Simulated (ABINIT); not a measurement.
# Band structure of YOF

YOF, tetragonal, space group P4/nmm (No. 129); a = 3.832 Å and c = 5.447 Å. The bands below were taken from an LDA calculation by ABINIT (a plane-wave cutoff of 980 eV). Dots are the computed points. Zero is the top of the valence band.

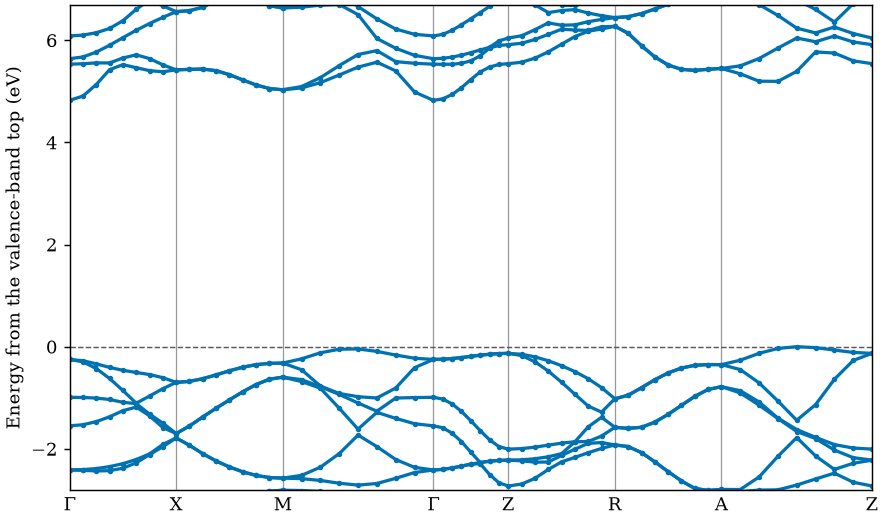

On the lines shown, the highest filled state is between Z and A (about 50 % of the way from Z), the lowest empty one at Γ. That makes an indirect gap of 4.82 eV. Vertical transitions start at 5.07 eV, at Γ. Gaps from LDA tend to fall short of measured ones, often by a third or more. The structure is taken as given: this run doesn't tell whether it is the form that the compound takes at room conditions.

| point | highest filled (eV) | lowest empty (eV) | difference (eV) |
| --- | --- | --- | --- |
| Γ | −0.25 | 4.82 | 5.07 |
| X | −0.70 | 5.42 | 6.12 |
| M | −0.32 | 5.03 | 5.35 |
| Z | −0.13 | 5.54 | 5.67 |
| R | −1.02 | 6.27 | 7.29 |
| A | −0.35 | 5.45 | 5.80 |

Wall times in the study that this comes from, which may hold more runs than are used here (ABINIT, LDA, YOF, 6 atoms, cutoff 36 Ha), all on 4 MPI ranks of Intel Xeon Platinum 8559C (Emerald Rapids), shared host:

| run | k-mesh | wall time |
| --- | --- | --- |
| SCF | 6×6×4 | 54 s |
| bands | – | 66 s |

Each time is that of one step. Some steps read the files of earlier runs, which need not all be listed here.
